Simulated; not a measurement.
# Mg₂H₂ (triplet): PBE, BLYP, r2SCAN, B97M-V, PBE0, B3LYP over vertical spin and charge gaps, def2-QZVPP

How well do these functionals follow the top wave-function level for Mg₂H₂ (triplet) over vertical spin and charge gaps?

The runs use an electronic-structure code, Gaussian basis; def2-QZVPP, all electrons in the functionals.

Plan: PBE, BLYP, r2SCAN, B97M-V, PBE0, B3LYP, at charge 0, triplet; charge 0, singlet; charge 0, quintet; charge 1, doublet; charge 1, quartet.

2 further runs of the same task are left out: 2 set aside as unsound or not needed.

### 1 The geometry

The geometry is a PBE0/def2-TZVP stationary point (not a proven minimum).

4 atoms, charge 0, spin multiplicity 3.

Atoms are counted from 1 here; the program's logs count them from 0.

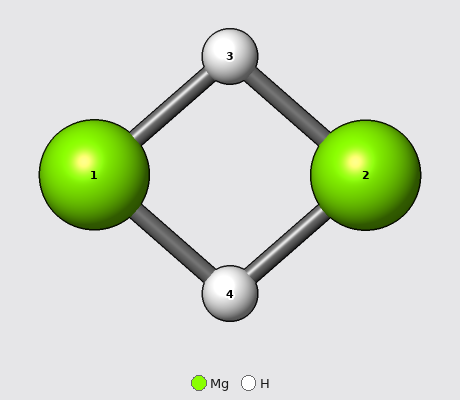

The geometry (magnesium green, hydrogen white); atoms are numbered from 1 in the order of the file.

No dispersion term is added; B97M-V holds VV10 nonlocal correlation. B3LYP takes the VWN-RPA correlation.

The geometry shown and the zero of energy belong to the point charge 0, triplet. The yardstick, UCCSD(T), and other wave-function levels (R restricted, U unrestricted, valence and pair active spaces) come from earlier runs.

### 2 PBE, charge 0, triplet

in.yaml reads:

```yaml
crystal:
  periodic: [false, false, false]
  atoms:
    - {symbol: Mg, position_ang: [0.000000, 0.000000, 1.428326]}
    - {symbol: Mg, position_ang: [0.000000, 0.000000, -1.428326]}
    - {symbol: H, position_ang: [0.000000, 1.252270, 0.000000]}
    - {symbol: H, position_ang: [0.000000, -1.252270, 0.000000]}
basis:
  gaussian: {orbitals: "def2-QZVPP.json"}
magnetization: {spin_polarized: true, initial_magnetization: 2}
hamiltonian: {xc: {name: PBE}}
output: {orbitals: {seedname: orbitals}}
```

Command:

```console
$ dft run in.yaml --threads 1 --pin off --events-out ev --progress --plain --max-ram 2393MiB
```

The log of the run, shortened:

```text
Functional definition: PBE
  name "PBE"
  cite "Perdew, Burke & Ernzerhof, Phys. Rev. Lett. 77, 3865 (1996) doi:10.1103/PhysRevLett.77.3865"
  parent pbe
[...]
876 factors; their error is unknown
[...]
mean field -10913.05137934 eV, -401.0472410590 hartree, gradient 2.6e-5 eV, S^2 2.000781; 3 other end points of the search recorded, 0 dependent functions left out
reference -10913.05142889 eV, -401.0472428798 hartree; 14, 12 occupied and 172, 174 virtual orbitals, 876 factors
Total energy: -10913.05142889 eV, -401.0472428798 hartree
```

Run time: 10 s. Hardware: 1 thread of Arm Neoverse V2, shared host; peak memory 0.36 GiB.

From the report: ⟨S²⟩ of the determinant 2.001 (pure triplet: 2.00).

### 3 PBE, charge 0, singlet

Changes to in.yaml since step 2:

```diff
@@ -9,3 +9,3 @@
   gaussian: {orbitals: "def2-QZVPP.json"}
-magnetization: {spin_polarized: true, initial_magnetization: 2}
+magnetization: {spin_polarized: true, initial_magnetization: 0}
 hamiltonian: {xc: {name: PBE}}
```

Same command.

The log of the run, shortened:

```text
Functional definition: PBE
  name "PBE"
  cite "Perdew, Burke & Ernzerhof, Phys. Rev. Lett. 77, 3865 (1996) doi:10.1103/PhysRevLett.77.3865"
  parent pbe
[...]
876 factors; their error is unknown
[...]
mean field -10913.52598277 eV, -401.0646824133 hartree, gradient 2.0e-5 eV, S^2 0.374173; 6 other end points of the search recorded, 0 dependent functions left out
reference -10913.52602843 eV, -401.0646840911 hartree; 13, 13 occupied and 173, 173 virtual orbitals, 876 factors
Total energy: -10913.52602843 eV, -401.0646840911 hartree
```

Wall time 15 s (1 thread of Arm Neoverse V2, shared host); peak memory 0.41 GiB.

From the report: ⟨S²⟩ of the determinant 0.374 (pure singlet: 0.00).

From charge 0, triplet: -0.475 eV.

### 4 PBE, charge 0, quintet

Changes to in.yaml since step 3:

```diff
@@ -9,3 +9,3 @@
   gaussian: {orbitals: "def2-QZVPP.json"}
-magnetization: {spin_polarized: true, initial_magnetization: 0}
+magnetization: {spin_polarized: true, initial_magnetization: 4}
 hamiltonian: {xc: {name: PBE}}
```

Same command.

The log of the run, shortened:

```text
Functional definition: PBE
  name "PBE"
  cite "Perdew, Burke & Ernzerhof, Phys. Rev. Lett. 77, 3865 (1996) doi:10.1103/PhysRevLett.77.3865"
  parent pbe
[...]
876 factors; their error is unknown
[...]
mean field -10909.15034849 eV, -400.9038808195 hartree, gradient 3.7e-6 eV, S^2 6.004836; 0 other end points of the search recorded, 0 dependent functions left out
reference -10909.15039937 eV, -400.9038826892 hartree; 15, 11 occupied and 171, 175 virtual orbitals, 876 factors
Total energy: -10909.15039937 eV, -400.9038826892 hartree
```

It took 6 s on 1 thread of Arm Neoverse V2, shared host.

From the report: ⟨S²⟩ of the determinant 6.005 (pure quintet: 6.00).

From charge 0, triplet: +3.901 eV.

### 5 PBE, charge 1, doublet

Changes to in.yaml since step 4:

```diff
@@ -9,3 +9,4 @@
   gaussian: {orbitals: "def2-QZVPP.json"}
-magnetization: {spin_polarized: true, initial_magnetization: 4}
+total_charge: 1
+magnetization: {spin_polarized: true, initial_magnetization: 1}
 hamiltonian: {xc: {name: PBE}}
```

Launched as before.

The log of the run, shortened:

```text
Functional definition: PBE
  name "PBE"
  cite "Perdew, Burke & Ernzerhof, Phys. Rev. Lett. 77, 3865 (1996) doi:10.1103/PhysRevLett.77.3865"
  parent pbe
[...]
876 factors; their error is unknown
[...]
mean field -10907.32526082 eV, -400.8368100844 hartree, gradient 7.8e-6 eV, S^2 0.752730; 0 other end points of the search recorded, 0 dependent functions left out
reference -10907.32531401 eV, -400.8368120390 hartree; 13, 12 occupied and 173, 174 virtual orbitals, 876 factors
Total energy: -10907.32531401 eV, -400.8368120390 hartree
```

It took 6 s on 1 thread of Arm Neoverse V2, shared host.

From the report: ⟨S²⟩ of the determinant 0.753 (pure doublet: 0.75).

From charge 0, triplet: +5.726 eV.

### 6 PBE, charge 1, quartet

Changes to in.yaml since step 5:

```diff
@@ -10,3 +10,3 @@
 total_charge: 1
-magnetization: {spin_polarized: true, initial_magnetization: 1}
+magnetization: {spin_polarized: true, initial_magnetization: 3}
 hamiltonian: {xc: {name: PBE}}
```

Same command.

The log of the run, shortened:

```text
Functional definition: PBE
  name "PBE"
  cite "Perdew, Burke & Ernzerhof, Phys. Rev. Lett. 77, 3865 (1996) doi:10.1103/PhysRevLett.77.3865"
  parent pbe
[...]
876 factors; their error is unknown
[...]
mean field -10903.60135030 eV, -400.6999588971 hartree, gradient 1.5e-5 eV, S^2 3.758794; 4 other end points of the search recorded, 0 dependent functions left out
reference -10903.60140828 eV, -400.6999610278 hartree; 14, 11 occupied and 172, 175 virtual orbitals, 876 factors
Total energy: -10903.60140828 eV, -400.6999610278 hartree
```

Run time: 14 s. Hardware: 1 thread of Arm Neoverse V2, shared host; peak memory 0.36 GiB.

From the report: ⟨S²⟩ of the determinant 3.759 (pure quartet: 3.75).

From charge 0, triplet: +9.450 eV.

### 7 BLYP, charge 0, triplet

Changes to in.yaml since step 6:

```diff
@@ -9,5 +9,3 @@
   gaussian: {orbitals: "def2-QZVPP.json"}
-total_charge: 1
-magnetization: {spin_polarized: true, initial_magnetization: 3}
-hamiltonian: {xc: {name: PBE}}
-output: {orbitals: {seedname: orbitals}}
+magnetization: {spin_polarized: true, initial_magnetization: 2}
+hamiltonian: {xc: {name: BLYP}}
```

Launched as before.

The log of the run, shortened:

```text
Functional definition: BLYP
  name "BLYP"
  cite "Becke, Phys. Rev. A 38, 3098 (1988) doi:10.1103/PhysRevA.38.3098"
  cite "Lee, Yang & Parr, Phys. Rev. B 37, 785 (1988) doi:10.1103/PhysRevB.37.785"
[...]
876 factors; their error is unknown
[...]
mean field -10920.11230544 eV, -401.3067253069 hartree, gradient 2.9e-5 eV, S^2 2.000651; 0 other end points of the search recorded, 0 dependent functions left out
reference -10920.11258276 eV, -401.3067354981 hartree; 14, 12 occupied and 172, 174 virtual orbitals, 876 factors
Total energy: -10920.11258276 eV, -401.3067354981 hartree
```

Run time: 4.9 s. Hardware: 1 thread of Arm Neoverse V2, shared host.

From the report: ⟨S²⟩ of the determinant 2.001 (pure triplet: 2.00).

### 8 BLYP, charge 0, singlet

Changes to in.yaml since step 7:

```diff
@@ -9,3 +9,3 @@
   gaussian: {orbitals: "def2-QZVPP.json"}
-magnetization: {spin_polarized: true, initial_magnetization: 2}
+magnetization: {spin_polarized: true, initial_magnetization: 0}
 hamiltonian: {xc: {name: BLYP}}
```

Same command.

The log of the run, shortened:

```text
Functional definition: BLYP
  name "BLYP"
  cite "Becke, Phys. Rev. A 38, 3098 (1988) doi:10.1103/PhysRevA.38.3098"
  cite "Lee, Yang & Parr, Phys. Rev. B 37, 785 (1988) doi:10.1103/PhysRevB.37.785"
[...]
876 factors; their error is unknown
[...]
mean field -10920.68558634 eV, -401.3277929916 hartree, gradient 3.0e-6 eV, S^2 0.000278; 3 other end points of the search recorded, 0 dependent functions left out
reference -10920.68586333 eV, -401.3278031708 hartree; 13, 13 occupied and 173, 173 virtual orbitals, 876 factors
Total energy: -10920.68586333 eV, -401.3278031708 hartree
```

Wall time 32 s (1 thread of Arm Neoverse V2, shared host); peak memory 0.42 GiB.

From the report: ⟨S²⟩ of the determinant 0.000 (pure singlet: 0.00).

From charge 0, triplet: -0.573 eV.

### 9 BLYP, charge 0, quintet

Changes to in.yaml since step 8:

```diff
@@ -9,3 +9,3 @@
   gaussian: {orbitals: "def2-QZVPP.json"}
-magnetization: {spin_polarized: true, initial_magnetization: 0}
+magnetization: {spin_polarized: true, initial_magnetization: 4}
 hamiltonian: {xc: {name: BLYP}}
```

The command is unchanged.

The log of the run, shortened:

```text
Functional definition: BLYP
  name "BLYP"
  cite "Becke, Phys. Rev. A 38, 3098 (1988) doi:10.1103/PhysRevA.38.3098"
  cite "Lee, Yang & Parr, Phys. Rev. B 37, 785 (1988) doi:10.1103/PhysRevB.37.785"
[...]
876 factors; their error is unknown
[...]
mean field -10915.96743244 eV, -401.1544040336 hartree, gradient 2.4e-5 eV, S^2 6.005134; 0 other end points of the search recorded, 0 dependent functions left out
reference -10915.96770005 eV, -401.1544138683 hartree; 15, 11 occupied and 171, 175 virtual orbitals, 876 factors
Total energy: -10915.96770005 eV, -401.1544138683 hartree
```

Wall time 6 s (1 thread of Arm Neoverse V2, shared host).

From the report: ⟨S²⟩ of the determinant 6.005 (pure quintet: 6.00).

From charge 0, triplet: +4.145 eV.

### 10 BLYP, charge 1, doublet

Changes to in.yaml since step 9:

```diff
@@ -9,3 +9,4 @@
   gaussian: {orbitals: "def2-QZVPP.json"}
-magnetization: {spin_polarized: true, initial_magnetization: 4}
+total_charge: 1
+magnetization: {spin_polarized: true, initial_magnetization: 1}
 hamiltonian: {xc: {name: BLYP}}
```

Launched as before.

The log of the run, shortened:

```text
Functional definition: BLYP
  name "BLYP"
  cite "Becke, Phys. Rev. A 38, 3098 (1988) doi:10.1103/PhysRevA.38.3098"
  cite "Lee, Yang & Parr, Phys. Rev. B 37, 785 (1988) doi:10.1103/PhysRevB.37.785"
[...]
876 factors; their error is unknown
[...]
mean field -10914.54785623 eV, -401.1022355703 hartree, gradient 4.2e-5 eV, S^2 0.751816; 0 other end points of the search recorded, 0 dependent functions left out
reference -10914.54816635 eV, -401.1022469669 hartree; 13, 12 occupied and 173, 174 virtual orbitals, 876 factors
Total energy: -10914.54816635 eV, -401.1022469669 hartree
```

Wall time 6 s (1 thread of Arm Neoverse V2, shared host).

From the report: ⟨S²⟩ of the determinant 0.752 (pure doublet: 0.75).

From charge 0, triplet: +5.564 eV.

### 11 BLYP, charge 1, quartet

Changes to in.yaml since step 10:

```diff
@@ -10,3 +10,3 @@
 total_charge: 1
-magnetization: {spin_polarized: true, initial_magnetization: 1}
+magnetization: {spin_polarized: true, initial_magnetization: 3}
 hamiltonian: {xc: {name: BLYP}}
```

Launched as before.

The log of the run, shortened:

```text
Functional definition: BLYP
  name "BLYP"
  cite "Becke, Phys. Rev. A 38, 3098 (1988) doi:10.1103/PhysRevA.38.3098"
  cite "Lee, Yang & Parr, Phys. Rev. B 37, 785 (1988) doi:10.1103/PhysRevB.37.785"
[...]
876 factors; their error is unknown
[...]
mean field -10910.76825448 eV, -400.9633377679 hartree, gradient 7.9e-6 eV, S^2 3.758092; 5 other end points of the search recorded, 0 dependent functions left out
reference -10910.76856318 eV, -400.9633491124 hartree; 14, 11 occupied and 172, 175 virtual orbitals, 876 factors
Total energy: -10910.76856318 eV, -400.9633491124 hartree
```

Run time: 14 s. Hardware: 1 thread of Arm Neoverse V2, shared host; peak memory 0.36 GiB.

From the report: ⟨S²⟩ of the determinant 3.758 (pure quartet: 3.75).

From charge 0, triplet: +9.344 eV.

### 12 r2SCAN, charge 0, triplet

Changes to in.yaml since step 11:

```diff
@@ -9,4 +9,3 @@
   gaussian: {orbitals: "def2-QZVPP.json"}
-total_charge: 1
-magnetization: {spin_polarized: true, initial_magnetization: 3}
-hamiltonian: {xc: {name: BLYP}}
+magnetization: {spin_polarized: true, initial_magnetization: 2}
+hamiltonian: {xc: {name: r2SCAN}}
```

Launched as before.

The log of the run, shortened:

```text
Functional definition: r2SCAN
  name "r2SCAN"
  cite "Furness, Kaplan, Ning, Perdew & Sun, J. Phys. Chem. Lett. 11, 8208 (2020) doi:10.1021/acs.jpclett.0c02405"
  cite "Furness, Kaplan, Ning, Perdew & Sun, J. Phys. Chem. Lett. 11, 9248 (2020) doi:10.1021/acs.jpclett.0c03077"
  parent r2scan
[...]
876 factors; their error is unknown
[...]
mean field -10918.60416993 eV, -401.2513023493 hartree, gradient 2.9e-5 eV, S^2 2.001588; 3 other end points of the search recorded, 0 dependent functions left out
reference -10918.60420030 eV, -401.2513034654 hartree; 14, 12 occupied and 172, 174 virtual orbitals, 876 factors
Total energy: -10918.60420030 eV, -401.2513034654 hartree
```

It took 22 s on 1 thread of Arm Neoverse V2, shared host; peak memory 0.4 GiB.

From the report: ⟨S²⟩ of the determinant 2.002 (pure triplet: 2.00).

### 13 r2SCAN, charge 0, singlet

Changes to in.yaml since step 12:

```diff
@@ -9,3 +9,3 @@
   gaussian: {orbitals: "def2-QZVPP.json"}
-magnetization: {spin_polarized: true, initial_magnetization: 2}
+magnetization: {spin_polarized: true, initial_magnetization: 0}
 hamiltonian: {xc: {name: r2SCAN}}
```

Launched as before.

The log of the run, shortened:

```text
Functional definition: r2SCAN
  name "r2SCAN"
  cite "Furness, Kaplan, Ning, Perdew & Sun, J. Phys. Chem. Lett. 11, 8208 (2020) doi:10.1021/acs.jpclett.0c02405"
  cite "Furness, Kaplan, Ning, Perdew & Sun, J. Phys. Chem. Lett. 11, 9248 (2020) doi:10.1021/acs.jpclett.0c03077"
  parent r2scan
[...]
876 factors; their error is unknown
[...]
mean field -10918.91292648 eV, -401.2626489432 hartree, gradient 3.3e-5 eV, S^2 0.701865; 4 other end points of the search recorded, 0 dependent functions left out
reference -10918.91295931 eV, -401.2626501496 hartree; 13, 13 occupied and 173, 173 virtual orbitals, 876 factors
Total energy: -10918.91295931 eV, -401.2626501496 hartree
```

Wall time 30 s (1 thread of Arm Neoverse V2, shared host); peak memory 0.41 GiB.

From the report: ⟨S²⟩ of the determinant 0.702 (pure singlet: 0.00). The determinant is far from a pure spin state, so its energy mixes those of several spin states (harmless only where they are near-degenerate, as at dissociation).

From charge 0, triplet: -0.309 eV.

### 14 r2SCAN, charge 0, quintet

Changes to in.yaml since step 13:

```diff
@@ -9,3 +9,3 @@
   gaussian: {orbitals: "def2-QZVPP.json"}
-magnetization: {spin_polarized: true, initial_magnetization: 0}
+magnetization: {spin_polarized: true, initial_magnetization: 4}
 hamiltonian: {xc: {name: r2SCAN}}
```

The command is unchanged.

The log of the run, shortened:

```text
Functional definition: r2SCAN
  name "r2SCAN"
  cite "Furness, Kaplan, Ning, Perdew & Sun, J. Phys. Chem. Lett. 11, 8208 (2020) doi:10.1021/acs.jpclett.0c02405"
  cite "Furness, Kaplan, Ning, Perdew & Sun, J. Phys. Chem. Lett. 11, 9248 (2020) doi:10.1021/acs.jpclett.0c03077"
  parent r2scan
[...]
876 factors; their error is unknown
[...]
mean field -10914.69918624 eV, -401.1077968454 hartree, gradient 1.5e-5 eV, S^2 6.012055; 0 other end points of the search recorded, 0 dependent functions left out
reference -10914.69921683 eV, -401.1077979698 hartree; 15, 11 occupied and 171, 175 virtual orbitals, 876 factors
Total energy: -10914.69921683 eV, -401.1077979698 hartree
```

It took 11 s on 1 thread of Arm Neoverse V2, shared host; peak memory 0.27 GiB.

From the report: ⟨S²⟩ of the determinant 6.012 (pure quintet: 6.00).

From charge 0, triplet: +3.905 eV.

### 15 r2SCAN, charge 1, doublet

Changes to in.yaml since step 14:

```diff
@@ -9,3 +9,4 @@
   gaussian: {orbitals: "def2-QZVPP.json"}
-magnetization: {spin_polarized: true, initial_magnetization: 4}
+total_charge: 1
+magnetization: {spin_polarized: true, initial_magnetization: 1}
 hamiltonian: {xc: {name: r2SCAN}}
```

Same command.

The log of the run, shortened:

```text
Functional definition: r2SCAN
  name "r2SCAN"
  cite "Furness, Kaplan, Ning, Perdew & Sun, J. Phys. Chem. Lett. 11, 8208 (2020) doi:10.1021/acs.jpclett.0c02405"
  cite "Furness, Kaplan, Ning, Perdew & Sun, J. Phys. Chem. Lett. 11, 9248 (2020) doi:10.1021/acs.jpclett.0c03077"
  parent r2scan
[...]
876 factors; their error is unknown
[...]
mean field -10912.78556958 eV, -401.0374727302 hartree, gradient 2.3e-5 eV, S^2 0.759433; 0 other end points of the search recorded, 0 dependent functions left out
reference -10912.78559024 eV, -401.0374734896 hartree; 13, 12 occupied and 173, 174 virtual orbitals, 876 factors
Total energy: -10912.78559024 eV, -401.0374734896 hartree
```

It took 11 s on 1 thread of Arm Neoverse V2, shared host; peak memory 0.27 GiB.

From the report: ⟨S²⟩ of the determinant 0.759 (pure doublet: 0.75).

From charge 0, triplet: +5.819 eV.

### 16 r2SCAN, charge 1, quartet

Changes to in.yaml since step 15:

```diff
@@ -10,3 +10,3 @@
 total_charge: 1
-magnetization: {spin_polarized: true, initial_magnetization: 1}
+magnetization: {spin_polarized: true, initial_magnetization: 3}
 hamiltonian: {xc: {name: r2SCAN}}
```

Launched as before.

The log of the run, shortened:

```text
Functional definition: r2SCAN
  name "r2SCAN"
  cite "Furness, Kaplan, Ning, Perdew & Sun, J. Phys. Chem. Lett. 11, 8208 (2020) doi:10.1021/acs.jpclett.0c02405"
  cite "Furness, Kaplan, Ning, Perdew & Sun, J. Phys. Chem. Lett. 11, 9248 (2020) doi:10.1021/acs.jpclett.0c03077"
  parent r2scan
[...]
876 factors; their error is unknown
[...]
mean field -10909.11706146 eV, -400.9026575436 hartree, gradient 2.4e-5 eV, S^2 3.770579; 4 other end points of the search recorded, 0 dependent functions left out
reference -10909.11708418 eV, -400.9026583784 hartree; 14, 11 occupied and 172, 175 virtual orbitals, 876 factors
Total energy: -10909.11708418 eV, -400.9026583784 hartree
```

Wall time 27 s (1 thread of Arm Neoverse V2, shared host); peak memory 0.4 GiB.

From the report: ⟨S²⟩ of the determinant 3.771 (pure quartet: 3.75).

From charge 0, triplet: +9.487 eV.

### 17 B97M-V, charge 0, triplet

Changes to in.yaml since step 16:

```diff
@@ -9,4 +9,3 @@
   gaussian: {orbitals: "def2-QZVPP.json"}
-total_charge: 1
-magnetization: {spin_polarized: true, initial_magnetization: 3}
-hamiltonian: {xc: {name: r2SCAN}}
+magnetization: {spin_polarized: true, initial_magnetization: 2}
+hamiltonian: {xc: {name: B97M-V}}
```

Same command.

The log of the run, shortened:

```text
Functional definition: B97M-V
  name "B97M-V"
  cite "Mardirossian & Head-Gordon, J. Chem. Phys. 142, 074111 (2015) doi:10.1063/1.4907719"
  cite "Becke, J. Chem. Phys. 107, 8554 (1997) doi:10.1063/1.475007"
  cite "Vydrov & Van Voorhis, J. Chem. Phys. 133, 244103 (2010) doi:10.1063/1.3521275"
  # Of w^i u^j: cxij and so on, Table III.
[...]
  gx(w, u) = cx00 + cx01*u + cx02*u^2 + (cx10 + cx11*u)*w
[...]
  gos(w, u) = cos00 + cos01*u + cos03*u^3 + cos10*w + cos32*w^3*u^2
[...]
      + integral(e_c_pw_mod_opposite_spin*gos(b97_w_opposite, b97_u_opposite)) + vv10(b, c)
876 factors; their error is unknown
[...]
mean field -10917.83430975 eV, -401.2230105096 hartree, gradient 2.3e-5 eV, S^2 2.000951; 3 other end points of the search recorded, 0 dependent functions left out
reference -10917.83437746 eV, -401.2230129978 hartree; 14, 12 occupied and 172, 174 virtual orbitals, 876 factors
Total energy: -10917.83437746 eV, -401.2230129978 hartree
```

Run time: 38 s. Hardware: 1 thread of Arm Neoverse V2, shared host; peak memory 0.5 GiB.

From the report: ⟨S²⟩ of the determinant 2.001 (pure triplet: 2.00).

### 18 B97M-V, charge 0, singlet

Changes to in.yaml since step 17:

```diff
@@ -9,3 +9,3 @@
   gaussian: {orbitals: "def2-QZVPP.json"}
-magnetization: {spin_polarized: true, initial_magnetization: 2}
+magnetization: {spin_polarized: true, initial_magnetization: 0}
 hamiltonian: {xc: {name: B97M-V}}
```

The command is unchanged.

The log of the run, shortened:

```text
Functional definition: B97M-V
  name "B97M-V"
  cite "Mardirossian & Head-Gordon, J. Chem. Phys. 142, 074111 (2015) doi:10.1063/1.4907719"
  cite "Becke, J. Chem. Phys. 107, 8554 (1997) doi:10.1063/1.475007"
  cite "Vydrov & Van Voorhis, J. Chem. Phys. 133, 244103 (2010) doi:10.1063/1.3521275"
  # Of w^i u^j: cxij and so on, Table III.
[...]
  gx(w, u) = cx00 + cx01*u + cx02*u^2 + (cx10 + cx11*u)*w
[...]
  gos(w, u) = cos00 + cos01*u + cos03*u^3 + cos10*w + cos32*w^3*u^2
[...]
      + integral(e_c_pw_mod_opposite_spin*gos(b97_w_opposite, b97_u_opposite)) + vv10(b, c)
876 factors; their error is unknown
[...]
mean field -10918.39435901 eV, -401.2435919402 hartree, gradient 1.3e-5 eV, S^2 0.363118; 4 other end points of the search recorded, 0 dependent functions left out
reference -10918.39442535 eV, -401.2435943781 hartree; 13, 13 occupied and 173, 173 virtual orbitals, 876 factors
Total energy: -10918.39442535 eV, -401.2435943781 hartree
```

Run time: 56 s. Hardware: 1 thread of Arm Neoverse V2, shared host; peak memory 0.55 GiB.

From the report: ⟨S²⟩ of the determinant 0.363 (pure singlet: 0.00).

From charge 0, triplet: -0.560 eV.

(Part 1 of 2 ends here.)
